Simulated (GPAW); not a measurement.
# The K edge of Cu

Cu in the tetragonal space group I4/mmm; a = 2.886 Å and c = 2.752 Å. The nearest neighbours of the Cu atom in question are 14 Cu at 2.46 to 2.89 Å. The Cu K edge was computed with LDA in GPAW, from dipole transitions into the empty bands. One of the 24 atoms of the repeated cell carries a core hole, and the excited electron sits in the lowest empty state. The lines are broadened by a Gaussian of 1.55 eV full width that widens to 3.5 eV at 25 eV.

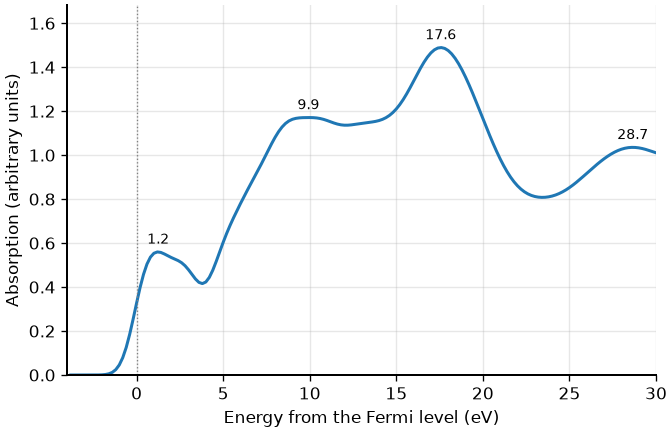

The strongest maximum lies 17.6 eV above the Fermi level, with others at 1.2 eV, 9.9 eV and 28.7 eV (38 %, 79 % and 70 % of its height). Half of the greatest height is reached at 5.8 eV. Only 6.9 Å part a hole from its images, so a larger cell could change the shape somewhat. This is not the usual form of Cu, which has the space group Fm3̄m.

What the underlying runs cost (GPAW, LDA, Cu, cutoff 430 eV), all on 4 MPI ranks of Arm Neoverse V2, shared host:

| run | atoms | k-mesh | spectrum's k-mesh | empty bands | core hole | wall time |
| --- | --- | --- | --- | --- | --- | --- |
| SCF | 1 | 12×12×12 | – | – | – | 5.2 s |
| core-level spectrum | 24 | 4×4×4 | 4×5×5 | 166 | XCH | 14 min |
